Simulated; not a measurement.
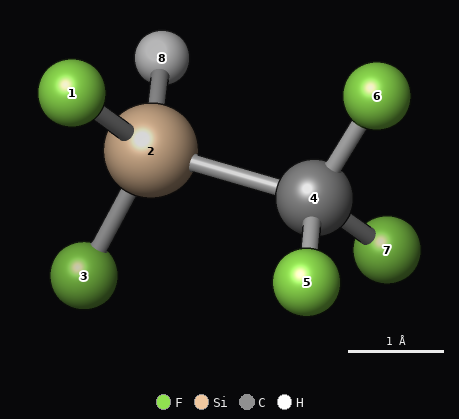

Fig. 1: The starting structure (ball-and-stick view, seen at a tilt; atoms are numbered from 1 in the order of the input).

**Molecular dynamics, with input and output: CHF5Si (part 1 of 2)**

System: CHF5Si, SMILES F[SiH](F)C(F)(F)F.
Method: RKS revPBE-d3bj/6-31G*.

The geometry comes from this level: PBE0-D4/def2-TZVP. Figures and captions count atoms from 1; the log counts them from 0 in places.

Input file
```yaml
crystal:
  periodic: [false, false, false]
  atoms:
    - {symbol: F, position_ang: [1.215745, -0.544560, 1.587039]}
    - {symbol: Si, position_ang: [0.202909, -0.846907, 0.417017]}
    - {symbol: F, position_ang: [0.914743, -1.749043, -0.662632]}
    - {symbol: C, position_ang: [-0.219203, 0.829738, -0.424167]}
    - {symbol: F, position_ang: [0.862413, 1.455900, -0.903564]}
    - {symbol: F, position_ang: [-0.816515, 1.663350, 0.444698]}
    - {symbol: F, position_ang: [-1.069143, 0.649373, -1.449678]}
    - {symbol: H, position_ang: [-0.998849, -1.514949, 0.935486]}
basis:
  gaussian: {orbitals: "6-31G*"}
hamiltonian: {xc: {name: revPBE}, dispersion: d3bj}
md: {timestep: 2 fs, n_steps: 20, ensemble: nve, temperature: 1500, initial_velocities: maxwell_boltzmann, seed: 502}
```

Machine: 4 threads of Arm Neoverse V2, 23 GiB of memory available, shared host.

Run as:
```bash
dft run in.yaml --threads 4 --pin off --events-out ev --progress --plain --max-ram 10444MiB
```

Output
```
Functional definition: revPBE
  name "revPBE"
  cite "Zhang & Yang, Phys. Rev. Lett. 80, 890 (1998) doi:10.1103/PhysRevLett.80.890"
  cite "Perdew, Burke & Ernzerhof, Phys. Rev. Lett. 77, 3865 (1996) doi:10.1103/PhysRevLett.77.3865"
  parameter kappa = 1.245
  parameter beta = 0.06672455060314922
  exchange = pbe_x(kappa = kappa, mu = beta*pi^2/3)
  correlation = pbe_c(beta = beta)
1045 factors; their error is unknown
mean field evaluation 1: about -22507.4573 eV, gradient 5.0e1 eV
mean field evaluation 2: about -22499.1265 eV, gradient 9.1e1 eV
mean field evaluation 4: about -22510.8437 eV, gradient 2.2e0 eV
mean field evaluation 8: about -22510.7645 eV, gradient 2.1e-1 eV
mean field evaluation 16: about -22510.7645 eV, gradient 5.5e-5 eV
mean field -22510.76454520 eV, -827.2553386919 hartree, gradient 5.5e-5 eV, S^2 0.000000; 0 other end points of the search recorded, 0 dependent functions left out
the calculation of the forces begins
reference -22510.76458312 eV, -827.2553400854 hartree; 33, 33 occupied and 78, 78 virtual orbitals, 1045 factors
md step     0: t =     0.00 fs  T =  1500.0 K  F+E_penalty+E_count = -22511.11516234 eV  E_kin = 1.163340 eV  conserved = -22509.95182235 eV  (27 SCF iters)
these checks for a lower state are left out or cut short: starts, cluster_reference, orbital_swaps, neighbouring_geometries, increment
1045 factors; their error is unknown
mean field -22510.52102782 eV, -827.2463895933 hartree, gradient 7.2e-6 eV, S^2 0.000000; 0 other end points of the search recorded, 0 dependent functions left out
[... from here on the field's lines of each further geometry are left out, up to the last ...]
md step     1: t =     2.00 fs  T =  1237.1 K  F+E_penalty+E_count = -22510.87337854 eV  E_kin = 0.959475 eV  conserved = -22509.91390399 eV  (29 SCF iters, 5 dispersion substeps)
md step     2: t =     4.00 fs  T =  1129.0 K  F+E_penalty+E_count = -22510.80242293 eV  E_kin = 0.875596 eV  conserved = -22509.92682695 eV  (28 SCF iters, 5 dispersion substeps)
md step     3: t =     6.00 fs  T =  1108.5 K  F+E_penalty+E_count = -22510.79976287 eV  E_kin = 0.859706 eV  conserved = -22509.94005710 eV  (28 SCF iters, 5 dispersion substeps)
md step     4: t =     8.00 fs  T =   913.2 K  F+E_penalty+E_count = -22510.63063251 eV  E_kin = 0.708275 eV  conserved = -22509.92235734 eV  (29 SCF iters, 5 dispersion substeps)
md step     5: t =    10.00 fs  T =   773.2 K  F+E_penalty+E_count = -22510.51640806 eV  E_kin = 0.599682 eV  conserved = -22509.91672601 eV  (30 SCF iters, 5 dispersion substeps)
md step     6: t =    12.00 fs  T =   807.3 K  F+E_penalty+E_count = -22510.55016082 eV  E_kin = 0.626148 eV  conserved = -22509.92401323 eV  (30 SCF iters, 5 dispersion substeps)
md step     7: t =    14.00 fs  T =   865.5 K  F+E_penalty+E_count = -22510.61266666 eV  E_kin = 0.671278 eV  conserved = -22509.94138881 eV  (31 SCF iters, 5 dispersion substeps)
md step     8: t =    16.00 fs  T =   738.3 K  F+E_penalty+E_count = -22510.49497041 eV  E_kin = 0.572584 eV  conserved = -22509.92238612 eV  (31 SCF iters, 5 dispersion substeps)
md step     9: t =    18.00 fs  T =   718.9 K  F+E_penalty+E_count = -22510.47406985 eV  E_kin = 0.557540 eV  conserved = -22509.91653027 eV  (31 SCF iters, 5 dispersion substeps)
md step    10: t =    20.00 fs  T =   846.9 K  F+E_penalty+E_count = -22510.60076949 eV  E_kin = 0.656807 eV  conserved = -22509.94396229 eV  (30 SCF iters, 5 dispersion substeps)
md step    11: t =    22.00 fs  T =   770.6 K  F+E_penalty+E_count = -22510.52441401 eV  E_kin = 0.597624 eV  conserved = -22509.92679046 eV  (30 SCF iters, 5 dispersion substeps)
md step    12: t =    24.00 fs  T =   666.7 K  F+E_penalty+E_count = -22510.43444086 eV  E_kin = 0.517098 eV  conserved = -22509.91734248 eV  (29 SCF iters, 5 dispersion substeps)
md step    13: t =    26.00 fs  T =   722.6 K  F+E_penalty+E_count = -22510.48107158 eV  E_kin = 0.560408 eV  conserved = -22509.92066393 eV  (30 SCF iters, 5 dispersion substeps)
md step    14: t =    28.00 fs  T =   866.7 K  F+E_penalty+E_count = -22510.60866693 eV  E_kin = 0.672145 eV  conserved = -22509.93652196 eV  (30 SCF iters, 5 dispersion substeps)
md step    15: t =    30.00 fs  T =   832.4 K  F+E_penalty+E_count = -22510.58780162 eV  E_kin = 0.645589 eV  conserved = -22509.94221260 eV  (30 SCF iters, 5 dispersion substeps)
md step    16: t =    32.00 fs  T =   695.6 K  F+E_penalty+E_count = -22510.44016034 eV  E_kin = 0.539508 eV  conserved = -22509.90065207 eV  (30 SCF iters, 5 dispersion substeps)
md step    17: t =    34.00 fs  T =   888.4 K  F+E_penalty+E_count = -22510.62769642 eV  E_kin = 0.689012 eV  conserved = -22509.93868441 eV  (30 SCF iters, 5 dispersion substeps)
md step    18: t =    36.00 fs  T =  1040.1 K  F+E_penalty+E_count = -22510.74496886 eV  E_kin = 0.806669 eV  conserved = -22509.93829971 eV  (28 SCF iters, 5 dispersion substeps)
md step    19: t =    38.00 fs  T =  1002.0 K  F+E_penalty+E_count = -22510.69932843 eV  E_kin = 0.777135 eV  conserved = -22509.92219358 eV  (30 SCF iters, 5 dispersion substeps)
the calculation of the forces begins
reference -22510.37832146 eV, -827.2411452312 hartree; 33, 33 occupied and 78, 78 virtual orbitals, 1045 factors
1045 factors; their error is unknown
mean field evaluation 192: about -22510.3783 eV, gradient 2.8e-4 eV
mean field -22510.37828371 eV, -827.2411438439 hartree, gradient 1.2e-5 eV, S^2 0.000000; 1 other end points of the search recorded, 0 dependent functions left out
the calculation of the forces begins
reference -22510.37832146 eV, -827.2411452312 hartree; 33, 33 occupied and 78, 78 virtual orbitals, 1045 factors
md step    20: t =    40.00 fs  T =  1029.7 K  F+E_penalty+E_count = -22510.71745903 eV  E_kin = 0.798618 eV  conserved = -22509.91884073 eV  (29 SCF iters, 5 dispersion substeps)
```

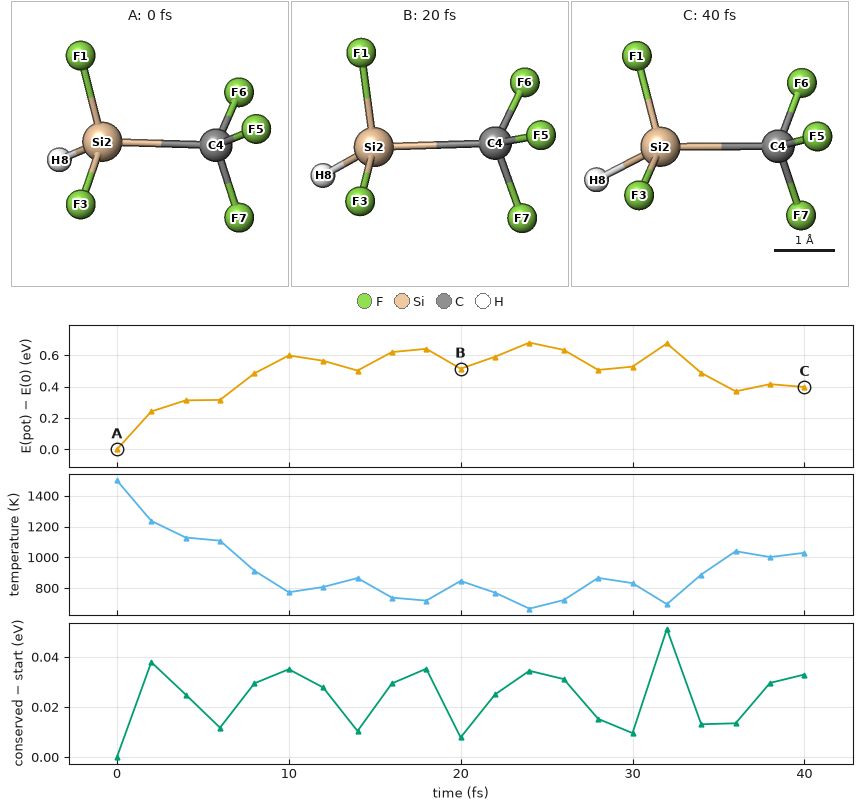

Fig. 2: Frames of the molecular dynamics (ball-and-stick, seen at a tilt) above the curves, on which the letters mark them. The trajectory kept here has 21 frames over 40 fs. The temperature starts at 1500 K, ranges from 667 to 1500 K and averages 851 K over the second half. The potential energy ends 0.398 eV above its first value. The conserved quantity stays within 0.051 eV. After an unweighted best fit of the last frame on the first, the root-mean-square displacement is 0.25 Å.

```
Total energy: -22510.71749678 eV, -827.2536096944 hartree
Atom 0 at     0.970614    -0.568631     1.694065 Å, force     0.825824     0.481048     0.958796 eV/Å
Atom 1 at     0.237832    -0.917033     0.336114 Å, force    -3.497002    -0.437991     1.186957 eV/Å
Atom 2 at     1.168930    -1.732029    -0.614708 Å, force     1.351673    -0.727485    -1.491146 eV/Å
Atom 3 at    -0.266277     0.857034    -0.451386 Å, force     0.736106    -0.475681     0.150800 eV/Å
Atom 4 at     0.869848     1.397266    -1.065754 Å, force    -0.966809    -0.523384    -0.096738 eV/Å
Atom 5 at    -0.620049     1.775863     0.489704 Å, force    -0.281604    -0.311063    -0.053703 eV/Å
Atom 6 at    -1.307542     0.715156    -1.343479 Å, force     0.697089     0.328546     0.170392 eV/Å
Atom 7 at    -0.931434    -2.008671     0.800575 Å, force     1.134723     1.666010    -0.825358 eV/Å
Dipole moment:    -0.130631    -0.120034    -0.004664 e Å
```

Trajectory as extended XYZ (Å, eV, eV/Å), 21 frames, from step=0 to step=20
```
8
Properties=species:S:1:pos:R:3:forces:R:3 step=0 time_fs=0.0 energy=-22511.11516 temperature=1500.0
F     1.2157   -0.5446    1.5870    0.9360   0.2778   1.1518
Si    0.2029   -0.8469    0.4170   -1.1533   0.6015  -0.1677
F     0.9147   -1.7490   -0.6626    0.6436  -0.8925  -1.0340
C    -0.2192    0.8297   -0.4242    0.1496  -0.8136   0.4156
F     0.8624    1.4559   -0.9036    1.1482   0.5375  -0.4409
F    -0.8165    1.6634    0.4447   -0.5696   0.7379   0.9342
F    -1.0691    0.6494   -1.4497   -0.8259  -0.2907  -0.9875
H    -0.9988   -1.5149    0.9355   -0.3287  -0.1579   0.1285
8
Properties=species:S:1:pos:R:3:forces:R:3 step=1 time_fs=2.0 energy=-22510.87338 temperature=1237.1
F     1.2046   -0.5378    1.5838    0.9978   0.1436   1.3997
Si    0.1991   -0.8799    0.4246    0.4499   2.7410  -1.2538
F     0.9329   -1.7413   -0.6605    0.7715  -1.2245  -1.2038
C    -0.2276    0.8310   -0.4192    0.6460  -1.2072   0.6719
F     0.8409    1.4564   -0.9173    1.6099   0.6306  -0.4634
F    -0.7996    1.6813    0.4455   -0.7900   0.7428   1.0816
F    -1.0614    0.6599   -1.4456   -1.4030  -0.4255  -1.2483
H    -0.9805   -1.4290    0.8570   -2.2821  -1.4009   1.0161
8
Properties=species:S:1:pos:R:3:forces:R:3 step=2 time_fs=4.0 energy=-22510.80242 temperature=1129.0
F     1.1954   -0.5307    1.5834    0.9323  -0.0100   1.4855
Si    0.1958   -0.9092    0.4304   -0.1836   3.2499  -1.2299
F     0.9525   -1.7360   -0.6609    0.7901  -1.3887  -1.2150
C    -0.2339    0.8283   -0.4121    0.9269  -1.1176   0.6662
F     0.8226    1.4582   -0.9321    1.9060   0.5786  -0.3772
F    -0.7843    1.7008    0.4484   -0.8703   0.5519   1.0837
F    -1.0566    0.6696   -1.4441   -1.7865  -0.5689  -1.2723
H    -1.0495   -1.3967    0.8174   -1.7150  -1.2953   0.8590
8
Properties=species:S:1:pos:R:3:forces:R:3 step=3 time_fs=6.0 energy=-22510.79976 temperature=1108.5
F     1.1881   -0.5237    1.5859    0.7634  -0.1654   1.4043
Si    0.1923   -0.9340    0.4345   -2.2066   2.8240  -0.6931
F     0.9738   -1.7336   -0.6637    0.6832  -1.3617  -1.0575
C    -0.2372    0.8221   -0.4029    0.9181  -0.6004   0.3744
F     0.8083    1.4611   -0.9476    2.0153   0.3739  -0.1746
F    -0.7708    1.7213    0.4536   -0.8086   0.1687   0.9443
F    -1.0553    0.6781   -1.4451   -1.9133  -0.7071  -1.0174
H    -1.1841   -1.4140    0.8106    0.5484  -0.5320   0.2194
8
Properties=species:S:1:pos:R:3:forces:R:3 step=4 time_fs=8.0 energy=-22510.63063 temperature=913.2
F     1.1824   -0.5170    1.5914    0.4877  -0.3304   1.1597
Si    0.1858   -0.9549    0.4377   -2.9237   2.4951  -0.4681
F     0.9965   -1.7339   -0.6687    0.4287  -1.1511  -0.7202
C    -0.2376    0.8139   -0.3925    0.6922   0.1584  -0.1247
F     0.7980    1.4648   -0.9634    1.9586   0.0715   0.1055
F    -0.7589    1.7423    0.4607   -0.6540  -0.3212   0.7114
F    -1.0580    0.6852   -1.4482   -1.8180  -0.8195  -0.5576
H    -1.2978   -1.4517    0.8123    1.8286  -0.1027  -0.1060
8
Properties=species:S:1:pos:R:3:forces:R:3 step=5 time_fs=10.0 energy=-22510.51641 temperature=773.2
F     1.1777   -0.5110    1.5992    0.1300  -0.5105   0.8022
Si    0.1753   -0.9724    0.4403   -2.4432   2.2915  -0.4975
F     1.0200   -1.7366   -0.6752    0.0474  -0.8199  -0.2480
C    -0.2357    0.8062   -0.3824    0.3789   0.9319  -0.6829
F     0.7917    1.4687   -0.9790    1.7822  -0.2514   0.4024
F    -0.7483    1.7625    0.4692   -0.4650  -0.8122   0.4386
F    -1.0643    0.6906   -1.4524   -1.5842  -0.8870  -0.0225
H    -1.3415   -1.4933    0.8099    2.1539   0.0576  -0.1923
```

The run behind this (8 atoms in its input) took 22 s (wall time) on 4 threads of Arm Neoverse V2. The machine was shared, and the program was a development build.
